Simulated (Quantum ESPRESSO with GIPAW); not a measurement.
# Parts of the ²³Na shielding in Na₃YCl₆

Na₃YCl₆ in the cubic space group Fm3̄m. The magnetic shielding tensors come from a GIPAW calculation (PBEsol, Quantum ESPRESSO), after atoms and cell had been relaxed. The method adds up four parts: the currents of the core electrons, of the valence electrons as smooth waves, and two corrections for what these waves miss close to the nucleus, one diamagnetic and one paramagnetic.

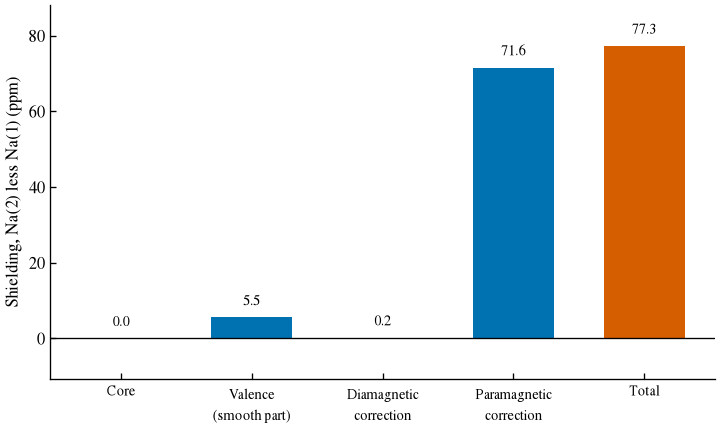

| site | neighbours | core | valence | diamagnetic corr. | paramagnetic corr. | shielding (ppm) |
| --- | --- | --- | --- | --- | --- | --- |
| Na(1) | six Cl at 2.65 Å | 376.7 | 125.4 | 108.1 | −87.4 | 522.8 |
| Na(2) | 12 Cl at 3.70 Å | 376.7 | 130.9 | 108.3 | −15.8 | 600.1 |

Na(2) is shielded by 77.3 ppm more than Na(1). Most of this, 71.6 ppm, comes from the paramagnetic correction. The core, though it shields strongly, is taken from the free atom and drops out of the difference. The paramagnetic part depends on how easily the field mixes filled with empty states around the atom, which is where neighbours and bonds tell. NMR of Na₃YCl₆ has been measured on another structure (P2₁/c).

Measured cost of this study's runs, whether or not they are used above (PBEsol, Na3YCl6, 10 atoms, k-mesh 3×3×3, cutoff 75 Ry), all on 4 MPI ranks of AMD EPYC 9R45 (Zen 5), shared host:

| program | run | wall time |
| --- | --- | --- |
| Quantum ESPRESSO's pw.x | SCF | 41 s |
| Quantum ESPRESSO's gipaw.x | NMR shieldings | 6.8 min |

Each time is that of one step. Some steps read the files of earlier runs, which need not all be listed here.

[This study's Quantum ESPRESSO runs used a patched development version (8.0dev).]
